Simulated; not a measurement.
## Run report: PaSi₃, geometry relaxation (part 1 of 2)

- system: PaSi₃ (8 atoms in the cell)
- method: DFT PBE+U, scalar-relativistic, plane waves, PAW, Ueff = 3 eV on Pa f, spin-polarised

The structure derives from a Materials Project entry. Figures and captions count atoms from 1; the log counts them from 0 in places.

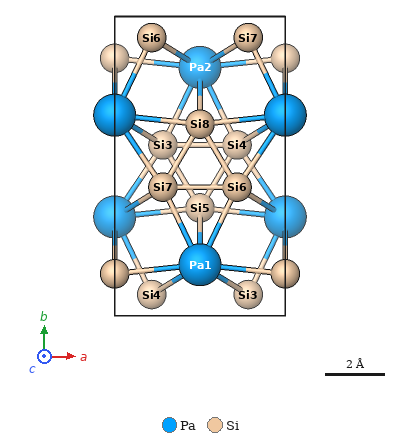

*The input geometry (ball-and-stick view of the cell 2 times as large as that of the calculation, set on its symmetry axes, along the c axis; atoms are numbered from 1 in the order of the input).*

Results in brief

- outcome: converged
- space group (tolerance 0.01 Å): Cmcm (63)
- electrons treated: 50
- free energy: −31108.9285 eV
- Fermi energy: 13.411 eV
- gap on the k-point mesh: none (metallic)
- net moment of the cell: 1.70 μB
- integrated absolute moment: 2.04 μB
- pressure: −1.81 GPa
- final volume: 146.84 Å³
- largest force (length of the vector) at the end: 0.001 eV/Å
- final cell: a = 6.110 Å, b = 6.067 Å, c = 4.563 Å, α = 90.00°, β = 90.00°, γ = 119.77°
- hardware: 8 threads of Arm Neoverse V1, 24 GiB of memory available, shared host
- wall time: 1.7 min (CPU time 13 min)
- peak memory: 1.2 GiB

Spin–orbit coupling is left out, which matters for Pa.

Input file
```yaml
crystal:
  lattice:
    - [5.9292880907, 0.0307155295, 0.0]
    - [-2.9380436164, 5.0888408186, 0.0]
    - [0.0, 0.0, 4.8520140507]
  atoms:
    - { symbol: Pa, position: [0.3402497996, 0.6701248998, 0.75], spin: 0.88 }
    - { symbol: Pa, position: [0.6597502004, 0.3298751002, 0.25], spin: 0.88 }
    - { symbol: Si, position: [0.1411952676, 0.2878329659, 0.25] }
    - { symbol: Si, position: [0.1411952676, 0.8533623017, 0.25] }
    - { symbol: Si, position: [0.7202326683, 0.8601163342, 0.25] }
    - { symbol: Si, position: [0.8588047324, 0.7121670341, 0.75] }
    - { symbol: Si, position: [0.8588047324, 0.1466376983, 0.75] }
    - { symbol: Si, position: [0.2797673317, 0.1398836658, 0.75] }
basis:
  ecutwfc: 420
  ecutrho_ratio: 4
kpoints:
  mp_grid: { grid: [6, 6, 6] }
hamiltonian:
  xc: pbe
  hubbard: { sites: [{ species: Pa, l: f, u_eff: 3.0 }] }
scf:
  occupations: { method: gaussian, width: 0.05 }
  lower_state_search: "off"
output:
  forces: true
  stress: true
  eigenvalues: true
  populations: true
magnetization:
  spin_polarized: true
relax:
  f_tol: 0.01
  max_steps: 40
  cell: { stress_tol: 0.1, fix: [volume] }
checkpoint:
  read: start.run
  write: ck
  compress: false
  write_wavefunctions: false
  write_every: 100000
```

Launch command:
```bash
dft run input.yaml --threads 8 --pin off --max-ram 12288MiB --backend cpu --events-out ev --progress --plain --runs-dir out
```

Log
```
Warning: checkpoint.read: spin seed differs: saved 32fbc8c89414…, current 0df08145c53d…; the loaded state replaces the seed-built initial guess (but the starting_ns of a DFT+U solve that opens without the state's occupation matrices), so the run may converge into the producing seed's basin, or, where the symmetry group that follows from this deck's starting moments and starting_ns does not hold the saved magnetisation, lose that magnetisation at its first build. Where atoms have moved since the state was saved, this difference can also decide whether moments are moved with them. A self-consistent run of this deck without the state starts from its starting moments and, under a DFT+U term, its starting_ns
Pa: projections on atomic orbitals take those of the free atom [Xe 4f14 5d10] 5f2 6s2 6p6 6d1 7s2, of charge +0.00 (hamiltonian.pseudopotentials.projection_atoms); the dataset's partial waves leave at most 6.5e-5 of an orbital's norm unspanned inside its sphere
Si: projections on atomic orbitals take those of the free atom [Ne] 3s2 3p2, of charge +0.00 (hamiltonian.pseudopotentials.projection_atoms); the dataset's partial waves leave at most 6.1e-8 of an orbital's norm unspanned inside its sphere
band count auto-derived: 43 (N_el = 50.0; filled up to band 25; 34 by the electrons, moments and atoms)
Engine: dft, aarch64-unknown-linux-gnu
Pseudopotentials: kind: paw
Pseudopotential: Pa, paw, valence charge 13, recommended cutoff 420 eV (normal), Pa.paw
Pseudopotential: Si, paw, valence charge 4, recommended cutoff 420 eV (normal), Si.paw
Functional definition: PBE
  parameter kappa = 0.804
  parameter beta = 0.06672455060314922
  exchange = pbe_x(kappa = kappa, mu = beta*pi^2/3)
  correlation = pbe_c(beta = beta)
Crystal: 8 atoms, lattice volume = 146.839 Å³
Basis set: ecut = 420 eV, 2833 PW (Γ), exchange–correlation on 80×80×72 points (8 copies of the dense FFT grid, shifted against one another)
Bands: 43, of which v1, the nominal top of the filled ones, is band 25 counted from 1 (24 counted from 0)
Symmetry: 8 space group operations
Space group: Cmcm (ITA 63), of the structure as read, at distance tolerance 5.3e-5 Å
Magnetic group: BNS 63.457 (UNI 555), of the structure as read, at distance tolerance 5.3e-5 Å
k-points: 52 of 216
Non-local potential: Pa, projectors of the file, l = 0: 3, l = 1: 2, l = 2: 2, l = 3: 3
Non-local potential: Si, projectors of the file, l = 0: 2, l = 1: 2, l = 2: 2
PAW form: soft (Blöchl's): semilocal exchange-correlation on the pseudo side does not see the compensation charge
PAW one-centre angular grid: Pa, 590 points (default); XC on 64 Gauss nodes
PAW one-centre angular grid: Si, 110 points (default); XC on 64 Gauss nodes
Initial density: read from a saved state, or passed on in memory by an earlier SCF of this step, an earlier step, the calling program or the single point that the run made first
Starting moments: Σ|m| = 1.76 μB on 2 of 8 sites; this step starts from the density that it was given
Initial wavefunctions: pseudopotential atomic-orbital guess
Functional: x = pbe(κ = 0.804, μ = 0.2195149727645171), c = pbe(β = 0.06672455060314922)
iter 1 solved again at ethr=2.37e-5 eV; its pass at ethr=3.10e-3 eV (dr2=1.19e-2 eV) is discarded
SCF iter   1: F=—  HF=-31108.840035 eV  |F-HF|=—  |Δ(HF+E_count)|=         —  Δρ=1.14e-3 (↑1.14e-3 ↓8.43e-4)  dr2=7.36e-3  dr2_m=4.04e-4  M=1.830 μB ∫|m|=2.017 μB  β_m=0.30  ethr=2.37e-5  ⟨swp⟩=2.2  Hψ=28464  notcnv=0
preconditioner: auto → Kerker (q_TF=auto, 2.280 Å⁻¹)  [metal: Δε(μ)=0.024 eV  Ē_g=10.259 eV  σ=0.050 eV  W_gap=0.27  n_scr=26 (ndim 8)  ℏωp=20.8 eV  f_vac=0.000  D(μ)=3.12/eV (n_scr^D=20)]
spin=Collinear: Kerker preconditioning applied to the charge; magnetization (m = ρ↑ − ρ↓) channel mixes plain (no charge-response kernel on spin).
SCF iter   2: F=—  HF=-31108.839797 eV  |F-HF|=—  |Δ(HF+E_count)|=   2.38e-4  Δρ=6.62e-4 (↑6.62e-4 ↓6.17e-4)  dr2=2.56e-3  dr2_m=1.84e-4  M=1.826 μB ∫|m|=2.012 μB  β_m=0.53  ethr=1.47e-5  ⟨swp⟩=1.1  Hψ=4480  notcnv=0
SCF iter   3: F=—  HF=-31108.840016 eV  |F-HF|=—  |Δ(HF+E_count)|=   2.20e-4  Δρ=2.15e-4 (↑1.66e-4 ↓2.15e-4)  dr2=1.40e-4  dr2_m=2.29e-5  M=1.821 μB ∫|m|=2.004 μB  β_m=0.73  ethr=5.12e-6  ⟨swp⟩=2.6  Hψ=6631  notcnv=0
SCF iter   4: F=—  HF=-31108.840111 eV  |F-HF|=—  |Δ(HF+E_count)|=   9.49e-5  Δρ=5.27e-5 (↑5.27e-5 ↓3.11e-5)  dr2=8.35e-6  dr2_m=1.17e-6  M=1.819 μB ∫|m|=2.001 μB  β_m=0.87  ethr=2.80e-7  ⟨swp⟩=2.0  Hψ=6449  notcnv=0
SCF iter   5: F=—  HF=-31108.840117 eV  |F-HF|=—  |Δ(HF+E_count)|=   5.19e-6  Δρ=1.58e-5 (↑1.58e-5 ↓1.04e-5)  dr2=1.29e-6  dr2_m=4.65e-8  M=1.819 μB ∫|m|=2.001 μB  β_m=0.93  ethr=1.67e-8  ⟨swp⟩=2.0  Hψ=6955  notcnv=0
iter 6 did not close the SCF: its close was put off for a magnetic moment that had not settled (scf_convergence_deferred on its scf_iter line)
SCF iter   6: F=-31108.840117 eV  HF=-31108.840117 eV  |F-HF|=8.53e-9  |Δ(HF+E_count)|=   3.90e-8  Δρ=2.07e-6 (↑2.07e-6 ↓1.70e-6)  dr2=4.60e-9  dr2_m=3.48e-9  M=1.819 μB ∫|m|=2.000 μB  β_m=0.97  ethr=2.00e-10  ⟨swp⟩=4.1  Hψ=19072  notcnv=0
SCF iter   7: F=-31108.840117 eV  HF=-31108.840117 eV  |F-HF|=5.61e-9  |Δ(HF+E_count)|=   1.66e-8  Δρ=1.81e-6 (↑1.81e-6 ↓3.99e-7)  dr2=8.77e-9  dr2_m=1.01e-9  M=1.819 μB ∫|m|=2.000 μB  ethr=9.20e-12  ⟨swp⟩=1.0  Hψ=11977  notcnv=0
SCF 1 converged in 7 iterations: F = -31108.840117 eV  dr2 = 8.77e-9
  greatest PAW one-centre occupation: 0.984 electrons in one spin orbital (limit 2), on the Pa atom at site 1 (counted from 0), in its partial waves of l = 0
relax step   1: F+E_penalty+E_count = -31108.84011659 eV  Δ(F+E_penalty+E_count) = +0.000e0 eV  max|allowed force component| = 4.471e-2 eV/Å  Δτ_max = 0.0000 Å  P = -0.006 GPa  Ω = 146.839 Å³  fix = [volume]  reactions: volume -0.006 GPa  (7 SCF iters, dr2 threshold 1.00e-7 eV, accepted)
Basis set: ecut = 420 eV, 2867 PW (Γ), exchange–correlation on 80×80×72 points (8 copies of the dense FFT grid, shifted against one another)
Initial density: handed on by an earlier stage of this run
Initial wavefunctions: those handed on with the density
iter 1 solved again at ethr=8.48e-5 eV; its pass at ethr=3.10e-3 eV (dr2=4.24e-2 eV) is discarded
SCF iter   1: F=—  HF=-31108.912551 eV  |F-HF|=—  |Δ(HF+E_count)|=         —  Δρ=2.58e-3 (↑2.58e-3 ↓2.22e-3)  dr2=4.37e-2  dr2_m=1.79e-3  M=1.685 μB ∫|m|=2.006 μB  β_m=0.30  ethr=8.48e-5  ⟨swp⟩=2.0  Hψ=23148  notcnv=0
preconditioner: auto → Kerker (q_TF=auto, 2.280 Å⁻¹)  [metal: Δε(μ)=0.002 eV  Ē_g=10.291 eV  σ=0.050 eV  W_gap=0.03  n_scr=26 (ndim 8)  ℏωp=20.8 eV  f_vac=0.000  D(μ)=5.79/eV (n_scr^D=46)]
spin=Collinear: Kerker preconditioning applied to the charge; magnetization (m = ρ↑ − ρ↓) channel mixes plain (no charge-response kernel on spin).
SCF iter   2: F=—  HF=-31108.909360 eV  |F-HF|=—  |Δ(HF+E_count)|=   3.19e-3  Δρ=1.95e-3 (↑1.95e-3 ↓1.69e-3)  dr2=2.36e-2  dr2_m=9.59e-4  M=1.678 μB ∫|m|=2.011 μB  β_m=0.65  ethr=8.48e-5  ⟨swp⟩=1.0  Hψ=4472  notcnv=0
SCF iter   3: F=—  HF=-31108.905301 eV  |F-HF|=—  |Δ(HF+E_count)|=   4.06e-3  Δρ=2.38e-4 (↑2.38e-4 ↓2.11e-4)  dr2=3.40e-4  dr2_m=1.43e-5  M=1.646 μB ∫|m|=2.020 μB  β_m=0.64  ethr=4.73e-5  ⟨swp⟩=2.7  Hψ=8316  notcnv=0
SCF iter   4: F=—  HF=-31108.905299 eV  |F-HF|=—  |Δ(HF+E_count)|=   2.46e-6  Δρ=1.20e-4 (↑1.20e-4 ↓8.81e-5)  dr2=4.25e-5  dr2_m=4.01e-6  M=1.641 μB ∫|m|=2.020 μB  β_m=0.82  ethr=6.80e-7  ⟨swp⟩=2.6  Hψ=6641  notcnv=0
SCF iter   5: F=—  HF=-31108.905314 eV  |F-HF|=—  |Δ(HF+E_count)|=   1.51e-5  Δρ=1.34e-5 (↑1.30e-5 ↓1.34e-5)  dr2=9.68e-7  dr2_m=5.87e-8  M=1.638 μB ∫|m|=2.020 μB  β_m=0.91  ethr=8.49e-8  ⟨swp⟩=2.3  Hψ=6680  notcnv=0
SCF iter   6: F=-31108.905314 eV  HF=-31108.905315 eV  |F-HF|=1.98e-7  |Δ(HF+E_count)|=   5.67e-7  Δρ=7.14e-6 (↑7.14e-6 ↓4.61e-6)  dr2=2.92e-7  dr2_m=6.18e-9  M=1.638 μB ∫|m|=2.020 μB  ethr=1.60e-9  ⟨swp⟩=6.8  Hψ=19591  notcnv=0
SCF 2 converged in 6 iterations: F = -31108.905314 eV  dr2 = 2.92e-7
relax step   2: F+E_penalty+E_count = -31108.90531431 eV  Δ(F+E_penalty+E_count) = -6.520e-2 eV  max|allowed force component| = 5.501e-2 eV/Å  Δτ_max = 0.0230 Å  P = -1.016 GPa  Ω = 146.839 Å³  energy of the carried Pulay correction = +1.018e-17 eV  fix = [volume]  reactions: volume -1.016 GPa  (6 SCF iters, dr2 threshold 8.00e-7 eV, accepted)
[... from here on the SCF iterations and repeated set-up lines of each step are left out, up to the last step ...]
SCF 3 converged in 6 iterations: F = -31108.877334 eV  dr2 = 5.22e-7
relax step   3: F+E_penalty+E_count = -31108.87733376 eV  Δ(F+E_penalty+E_count) = +2.798e-2 eV  max|allowed force component| = 2.963e-1 eV/Å  Δτ_max = 0.0335 Å  P = -2.403 GPa  Ω = 146.839 Å³  energy of the carried Pulay correction = -5.091e-18 eV  fix = [volume]  (6 SCF iters, dr2 threshold 8.00e-7 eV, rejected (line search))
SCF 4 converged in 9 iterations: F = -31108.923683 eV  dr2 = 5.21e-11
relax step   4: F+E_penalty+E_count = -31108.92368338 eV  Δ(F+E_penalty+E_count) = -1.837e-2 eV  max|allowed force component| = 5.814e-2 eV/Å  Δτ_max = 0.0149 Å  P = -1.467 GPa  Ω = 146.839 Å³  energy of the carried Pulay correction = +1.629e-15 eV  fix = [volume]  reactions: volume -1.467 GPa  (9 SCF iters, accepted)
SCF 5 converged in 7 iterations: F = -31108.922867 eV  dr2 = 4.62e-10
relax step   5: F+E_penalty+E_count = -31108.92286743 eV  Δ(F+E_penalty+E_count) = +8.159e-4 eV  max|allowed force component| = 8.147e-2 eV/Å  Δτ_max = 0.0147 Å  P = -1.699 GPa  Ω = 146.839 Å³  energy of the carried Pulay correction = +2.210e-15 eV  fix = [volume]  (7 SCF iters, dr2 threshold 2.11e-7 eV, rejected (line search))
SCF 6 converged in 9 iterations: F = -31108.924823 eV  dr2 = 1.38e-11
relax step   6: F+E_penalty+E_count = -31108.92482334 eV  Δ(F+E_penalty+E_count) = -1.140e-3 eV  max|allowed force component| = 3.128e-3 eV/Å  Δτ_max = 0.0074 Å  P = -1.569 GPa  Ω = 146.839 Å³  energy of the carried Pulay correction = +1.874e-15 eV  fix = [volume]  reactions: volume -1.569 GPa  (9 SCF iters, accepted)
SCF 7 converged in 4 iterations: F = -31108.925264 eV  dr2 = 2.93e-10
relax step   7: F+E_penalty+E_count = -31108.92526371 eV  Δ(F+E_penalty+E_count) = -4.404e-4 eV  max|allowed force component| = 3.336e-3 eV/Å  Δτ_max = 0.0000 Å  P = -1.567 GPa  Ω = 146.839 Å³  fix = [volume]  reactions: volume -1.567 GPa  stress off target by 1.05e-1 GPa on what of the cell is left free  SCF on the basis re-selected at this cell (its energy is not comparable with the rows above)  (4 SCF iters)
SCF 8 converged in 6 iterations: F = -31108.925652 eV  dr2 = 5.01e-9
relax step   8: F+E_penalty+E_count = -31108.92565248 eV  Δ(F+E_penalty+E_count) = -3.888e-4 eV  max|allowed force component| = 1.019e-2 eV/Å  Δτ_max = 0.0015 Å  P = -1.609 GPa  Ω = 146.839 Å³  energy of the carried Pulay correction = +2.037e-6 eV  fix = [volume]  reactions: volume -1.609 GPa  (6 SCF iters, dr2 threshold 2.78e-8 eV, accepted)
SCF 9 converged in 6 iterations: F = -31108.926884 eV  dr2 = 9.16e-9
relax step   9: F+E_penalty+E_count = -31108.92688391 eV  Δ(F+E_penalty+E_count) = -1.231e-3 eV  max|allowed force component| = 1.047e-2 eV/Å  Δτ_max = 0.0009 Å  P = -1.696 GPa  Ω = 146.839 Å³  energy of the carried Pulay correction = +5.691e-6 eV  fix = [volume]  reactions: volume -1.696 GPa  (6 SCF iters, dr2 threshold 9.68e-8 eV, accepted)
SCF 10 converged in 6 iterations: F = -31108.926267 eV  dr2 = 2.44e-8
relax step  10: F+E_penalty+E_count = -31108.92626669 eV  Δ(F+E_penalty+E_count) = +6.172e-4 eV  max|allowed force component| = 1.581e-2 eV/Å  Δτ_max = 0.0032 Å  P = -1.913 GPa  Ω = 146.839 Å³  energy of the carried Pulay correction = +1.681e-5 eV  fix = [volume]  (6 SCF iters, dr2 threshold 2.19e-7 eV, rejected (line search))
SCF 11 converged in 8 iterations: F = -31108.928244 eV  dr2 = 1.41e-10
relax step  11: F+E_penalty+E_count = -31108.92824410 eV  Δ(F+E_penalty+E_count) = -1.360e-3 eV  max|allowed force component| = 4.513e-3 eV/Å  Δτ_max = 0.0037 Å  P = -1.773 GPa  Ω = 146.839 Å³  energy of the carried Pulay correction = +9.541e-6 eV  fix = [volume]  reactions: volume -1.773 GPa  (8 SCF iters, accepted)
SCF 12 converged in 6 iterations: F = -31108.927800 eV  dr2 = 2.84e-9
relax step  12: F+E_penalty+E_count = -31108.92779952 eV  Δ(F+E_penalty+E_count) = +4.446e-4 eV  max|allowed force component| = 3.716e-3 eV/Å  Δτ_max = 0.0025 Å  P = -1.856 GPa  Ω = 146.839 Å³  energy of the carried Pulay correction = +1.452e-5 eV  fix = [volume]  (6 SCF iters, dr2 threshold 7.42e-8 eV, rejected (line search))
SCF 13 converged in 7 iterations: F = -31108.928474 eV  dr2 = 1.70e-10
relax step  13: F+E_penalty+E_count = -31108.92847420 eV  Δ(F+E_penalty+E_count) = -2.301e-4 eV  max|allowed force component| = 7.563e-4 eV/Å  Δτ_max = 0.0012 Å  P = -1.811 GPa  Ω = 146.839 Å³  energy of the carried Pulay correction = +1.168e-5 eV  fix = [volume]  reactions: volume -1.811 GPa  (7 SCF iters, accepted)
iter 1 solved again at ethr=2.19e-6 eV; its pass at ethr=3.10e-3 eV (dr2=1.09e-3 eV) is discarded
SCF iter   1: F=—  HF=-31108.928494 eV  |F-HF|=—  |Δ(HF+E_count)|=         —  Δρ=7.47e-6 (↑7.47e-6 ↓5.42e-6)  dr2=1.84e-8  dr2_m=9.86e-9  M=1.703 μB ∫|m|=2.067 μB  β_m=0.30  ethr=2.19e-6  ⟨swp⟩=2.7  Hψ=30519  notcnv=0
eigensolver tolerance schedule: the retry pair's looser diagonalisation over-reported the residual by 59537.17 of it (diagonalisation noise at an unbounded share of the residual, at the tolerance the schedule requests for it); recorded, not acted on — ethr = c·dr2/N_el stays at c = 1.0e-1
preconditioner: auto → Kerker (q_TF=auto, 2.280 Å⁻¹)  [metal: Δε(μ)=0.010 eV  Ē_g=10.301 eV  σ=0.050 eV  W_gap=0.11  n_scr=26 (ndim 8)  ℏωp=20.8 eV  f_vac=0.000  D(μ)=6.51/eV (n_scr^D=58)]
spin=Collinear: Kerker preconditioning applied to the charge; magnetization (m = ρ↑ − ρ↓) channel mixes plain (no charge-response kernel on spin).
SCF iter   2: F=—  HF=-31108.928494 eV  |F-HF|=—  |Δ(HF+E_count)|=   3.01e-7  Δρ=5.30e-6 (↑5.30e-6 ↓3.88e-6)  dr2=8.85e-9  dr2_m=4.83e-9  M=1.703 μB ∫|m|=2.067 μB  β_m=0.62  ethr=3.67e-11  ⟨swp⟩=3.7  Hψ=10036  notcnv=0
SCF iter   3: F=—  HF=-31108.928495 eV  |F-HF|=—  |Δ(HF+E_count)|=   3.81e-7  Δρ=8.30e-7 (↑8.30e-7 ↓6.14e-7)  dr2=1.26e-9  dr2_m=1.24e-10  M=1.703 μB ∫|m|=2.067 μB  β_m=0.56  ethr=1.77e-11  ⟨swp⟩=2.0  Hψ=7071  notcnv=0
SCF iter   4: F=-31108.928495 eV  HF=-31108.928495 eV  |F-HF|=2.91e-11  |Δ(HF+E_count)|=   4.59e-9  Δρ=2.64e-7 (↑2.64e-7 ↓2.47e-7)  dr2=2.30e-10  dr2_m=2.58e-11  M=1.703 μB ∫|m|=2.067 μB  ethr=1.00e-12  ⟨swp⟩=4.0  Hψ=16503  notcnv=0
SCF 14 converged in 4 iterations: F = -31108.928495 eV  dr2 = 2.30e-10
relax step  14: F+E_penalty+E_count = -31108.92849482 eV  Δ(F+E_penalty+E_count) = -2.062e-5 eV  max|allowed force component| = 8.024e-4 eV/Å  Δτ_max = 0.0000 Å  P = -1.811 GPa  Ω = 146.839 Å³  fix = [volume]  reactions: volume -1.811 GPa  stress off target by 1.86e-2 GPa on what of the cell is left free  SCF on the basis re-selected at this cell (its energy is not comparable with the rows above)  (4 SCF iters)
```

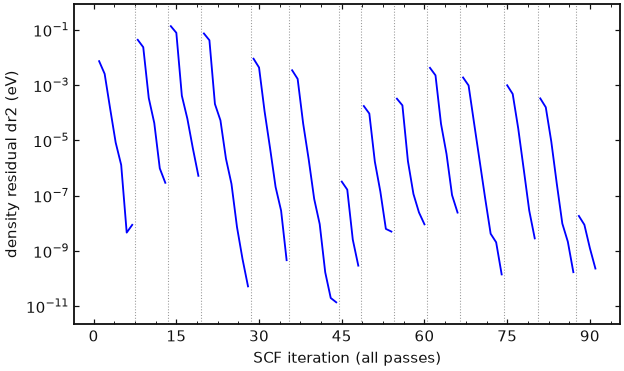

*Convergence of the self-consistent field: density residual dr2 against the SCF iteration. The dotted lines part the SCF passes of the relaxation: geometry steps, rejected trials and re-solves on a re-selected basis.*

The 14 passes take 4 to 9 iterations each, 91 in all.

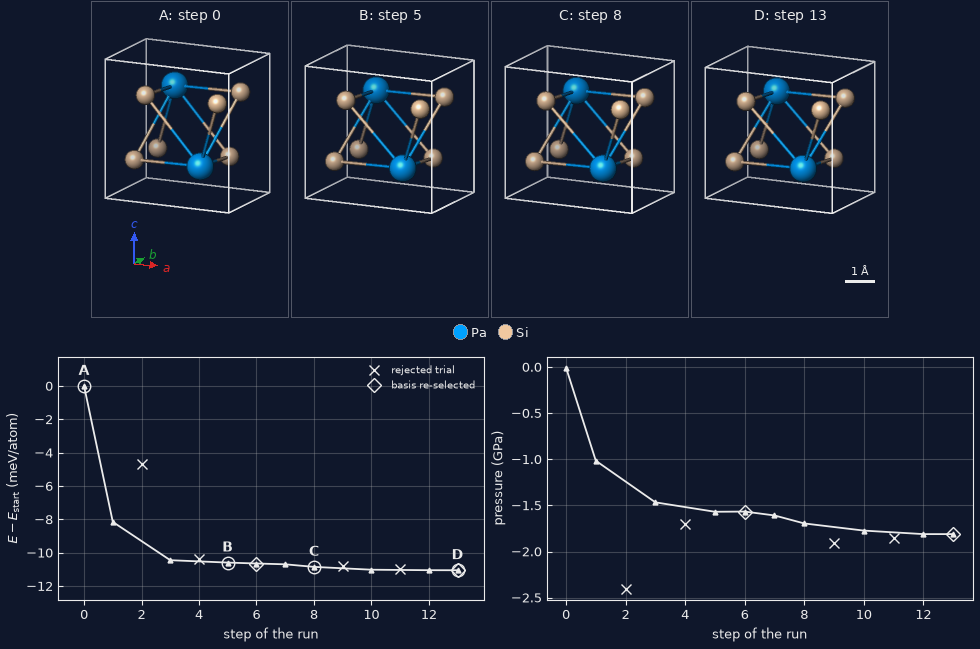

*Frames of the relaxation (ball-and-stick view of the cell of the calculation, seen slightly off an axis) above the curves, on which the letters mark them (the first geometry is step 0 here and step 1 in the log).*

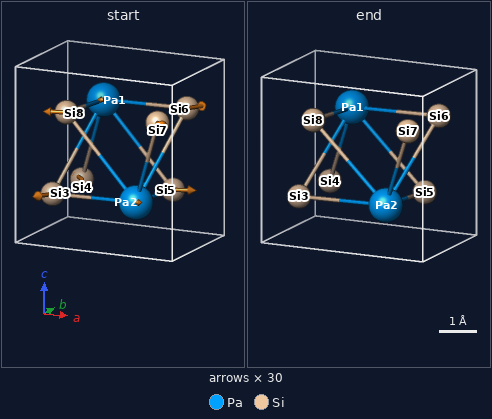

*Before (left) and after (right) the relaxation, at one scale (ball-and-stick view of the cell of the calculation, seen slightly off an axis). The orange arrows give the displacements (without the part carried along by the change of the cell), magnified 30 times.*

Over 11 geometry steps the energy falls by 11.0 meV per atom. Largest force component: 0.045 eV/Å at the start, 0.0008 eV/Å at the end. The pressure goes from −0.01 to −1.81 GPa. The line search rejected the trial steps at points 2, 4, 9, 11 (counted from 0) and went back. 1 further SCF at an unchanged geometry re-selected the plane-wave basis for the new cell. The largest moves relative to the cell, 0.029 Å, are those of Si3, Si4, Si6 and Si7. By element the largest moves are Si 0.029 Å, Pa 0.006 Å. The drawn cell changes at constant volume: a 5.929 → 6.110 Å (+3.1 %), b 5.876 → 6.067 Å (+3.3 %), c 4.852 → 4.563 Å (−6.0 %). Distances before and after: Pa1–Si8 2.955 → 3.052 Å, Pa1–Si6 2.960 → 3.055 Å, Pa1–Si5 3.117 → 3.063 Å, Pa1–Si3 3.114 → 3.061 Å. Among the angles that change: Pa2–Si8–Pa2 102.2° → 96.3°, Pa1–Si4–Si3 122.2° → 124.7°, Pa2–Si8–Si6 122.8° → 125.1°. The space group stays Cmcm (No. 63). The energy change given includes the shifts at the re-selections in mid-walk, which come without any move. A last SCF at the same geometry on a re-selected plane-wave basis shifts the energy by next to nothing (0.0 meV per atom). (Atoms are counted from 1 in the order of the input.)
